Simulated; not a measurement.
Run report: Ti, single-point calculation

System: Ti (Fm-3m, 1 atom in the cell).
Method: DFT LDA, scalar-relativistic, plane waves, PAW, no spin polarisation.

The structure derives from an entry of the Crystallography Open Database.

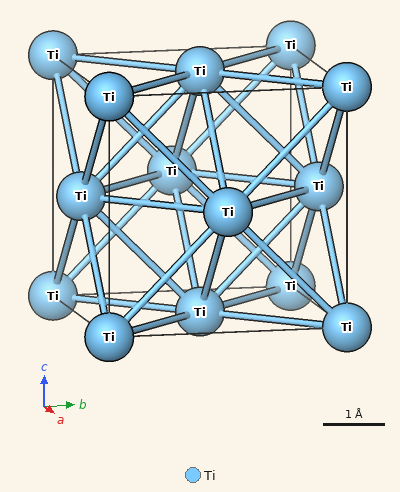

*The structure as given in the input (ball-and-stick view of the cell 4 times as large as that of the calculation, set on its symmetry axes, seen slightly off an axis).*

Input file
```yaml
crystal:
  lattice:
    - [0.0, 2.03, 2.03]
    - [2.03, 0.0, 2.03]
    - [2.03, 2.03, 0.0]
  atoms:
    - { symbol: Ti, position: [0.0, 0.0, 0.0] }
basis:
  ecutwfc: 520.0
kpoints:
  mp_grid: { grid: [8, 8, 8] }
hamiltonian:
  xc: lda
scf:
  occupations: { method: gaussian, width: 0.1 }
output:
  forces: true
  stress: true
  eigenvalues: true
```

Hardware: 2 threads of Intel Xeon @ 2.50GHz (Skylake/Cascade Lake), 32 GiB of memory available, shared host.

Command:
```bash
dft run input.yaml --threads 2 --pin off --max-ram 4096MiB --backend cpu --events-out ev --progress --plain --runs-dir out
```

Output
```
Engine: dft, x86_64-unknown-linux-gnu
Pseudopotentials: kind: paw
Pseudopotential: Ti, paw, valence charge 12, recommended cutoff 420 eV (normal), Ti.paw
Functional definition: SPW92
  exchange = slater_x
  correlation = pw_c
Crystal: 1 atoms, lattice volume = 16.731 Å³
Basis set: ecut = 520 eV, 459 PW (Γ)
Bands: 10, of which v1, the nominal top of the filled ones, is band 6 counted from 1 (5 counted from 0)
Symmetry: 48 space group operations
Space group: Fm-3m (ITA 225), of the structure as read, at distance tolerance 2.6e-5 Å
k-points: 29 of 512
Non-local potential: Ti, projectors of the file, l = 0: 3, l = 1: 2, l = 2: 3, l = 3: 1
PAW form: soft (Blöchl's): semilocal exchange-correlation on the pseudo side does not see the compensation charge
PAW frozen core: Ti, regenerated for the run's functional, and the local potential with it (the file was generated under x = pbe(κ = 0.804, μ = 0.2195149727645171), c = pbe(β = 0.06672455060314922))
PAW one-centre angular grid: Ti, 590 points (default); XC on 64 Gauss nodes
Initial density: superposition of atomic densities (neutral atoms: chi_scale 0, normalization atom), corrected by the library's trained network
Initial wavefunctions: pseudopotential atomic-orbital guess
Functional: x = slater, c = lda
SCF iter   1: F=—  HF=-2450.238531 eV  |F-HF|=—  |Δ(HF+E_count)|=         —  Δρ=6.87e-3  dr2=2.84e-3  ethr=1.77e-3  ⟨swp⟩=4.6  Hψ=1583  notcnv=0
preconditioner: auto → none  [insulator: Δε(μ)=0.105 eV  Ē_g=4.256 eV  σ=0.100 eV  W_gap=0.54  n_scr=0 (ndim 8)  ℏωp=18.2 eV  f_vac=0.000  D(μ)=1.59/eV (n_scr^D=14)  ε∞_Penn≈19.2]
SCF iter   2: F=—  HF=-2450.238171 eV  |F-HF|=—  |Δ(HF+E_count)|=   3.60e-4  Δρ=2.97e-3  dr2=5.74e-4  ethr=2.36e-5  ⟨swp⟩=1.4  Hψ=580  notcnv=0  defer=1
SCF iter   3: F=—  HF=-2450.238197 eV  |F-HF|=—  |Δ(HF+E_count)|=   2.59e-5  Δρ=1.35e-3  dr2=1.33e-4  ethr=4.78e-6  ⟨swp⟩=2.1  Hψ=353  notcnv=0  defer=3
SCF iter   4: F=—  HF=-2450.238180 eV  |F-HF|=—  |Δ(HF+E_count)|=   1.69e-5  Δρ=4.81e-5  dr2=1.70e-7  ethr=1.11e-6  ⟨swp⟩=2.4  Hψ=408  notcnv=0  defer=3
SCF iter   5: F=—  HF=-2450.238181 eV  |F-HF|=—  |Δ(HF+E_count)|=   7.04e-7  Δρ=8.18e-6  dr2=8.11e-9  ethr=1.42e-9  ⟨swp⟩=1.9  Hψ=399  notcnv=0  defer=3
SCF iter   6: F=-2450.238181 eV  HF=-2450.238181 eV  |F-HF|=2.46e-11  |Δ(HF+E_count)|=   2.49e-9  Δρ=8.95e-7  dr2=5.20e-11  ethr=6.76e-11  ⟨swp⟩=1.7  Hψ=917  notcnv=0
SCF 1 converged in 6 iterations: F = -2450.238181 eV  dr2 = 5.20e-11
  greatest PAW one-centre occupation: 0.999 electrons in one spin orbital (limit 2), on the Ti atom at site 0 (counted from 0), in its partial waves of l = 0
```

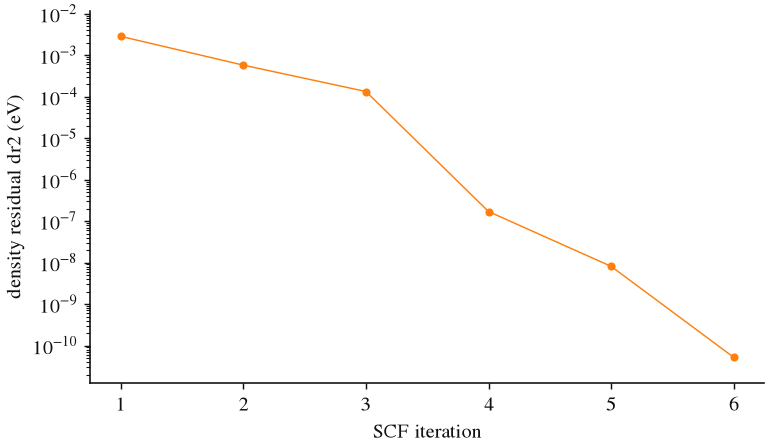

*Convergence of the self-consistent field: density residual dr2 against the SCF iteration.*

The residual falls at every step.

```
SCF converged after 6 iterations
Free energy (F): -2450.238181 eV
Harris-Foulkes:  -2450.238181 eV  (|F-HF|=2.46e-11)
Internal energy: -2450.229894 eV  (E = F + TS)
E sigma→0 (E₀):  -2450.234038 eV
Entropy (-TS):   -0.008287 eV (-8.287 meV/atom)
Fermi energy:    13.574271 eV
--- Per-component energies (eV) ---
  E_band       = -150.557138
  E_kinetic    = 273.184375
  E_local      = -796.225451  (includes V_loc(G=0)·N_el)
  E_nonlocal   = 12.220523
  E_hartree    = 326.975297
  E_xc         = -96.772595
  E_vxc        = -121.786779  (∫ρ·V_xc dr)
  E_paw        = -999.133122  (= ΣΔE_a)
  E_vpaw       = -171.900222  (= ΣTr[D̂ρ^β])
  E_aug_tail   = 0.000046  (compensation charges beyond the density's cutoff)
  E_ewald      = -1170.804918
  E_core_change = 0.325950  (= ΣΔE_core)
  E_smearing   = -0.008287  (= −TS)
  E_closure    = 0.000000  (closes the sum)
  Σ components = -2450.238181   (vs F -2450.238181, Δ=0.00e0)
--- Forces (eV/Å), atoms counted from 1 ---
  atom   1  Ti    -0.00000000     0.00000000    -0.00000000
  max |Σ_I F_I| component: 1.54e-32 eV/Å
--- Stress (GPa, compression-positive) ---
       -5.007349       0.000000       0.000000
        0.000000      -5.007349       0.000000
       -0.000000       0.000000      -5.007349
  P = ⅓ Tr σ = -5.0073 GPa (-50.073 kbar)
--- Band table (eV; the first three rows and the last of 29) ---
  k-point 0: bands = ["-42.4946", "-18.6141", "-18.6141", "-18.6141", "7.4617", "14.4154", "14.4154", "14.4154", "16.1138", "16.1138"]
  k-point 1: bands = ["-42.4729", "-18.7324", "-18.6288", "-18.6288", "7.9740", "14.1181", "14.5838", "14.5838", "16.0191", "16.0191"]
  k-point 2: bands = ["-42.4200", "-19.0119", "-18.6640", "-18.6640", "9.2899", "13.6115", "14.6786", "14.6786", "16.2012", "16.2012"]
  k-point 28: bands = ["-42.2951", "-19.1165", "-19.1165", "-18.8989", "11.9404", "13.1546", "13.1546", "15.7236", "17.5848", "22.2961"]
```

Summary

| quantity | value |
| --- | --- |
| outcome | converged |
| space group (tolerance 0.01 Å) | Fm-3m (225) |
| electrons treated | 12 |
| free energy | −2450.2382 eV |
| Fermi energy | 13.574 eV |
| gap on the k-point mesh | none (metallic) |
| pressure | −5.01 GPa |
| largest force (length of the vector) | under 0.001 eV/Å |
| peak memory | 0.32 GiB |

The cell is under a tension of 5.0 GPa at this level, so it is not at its equilibrium volume.
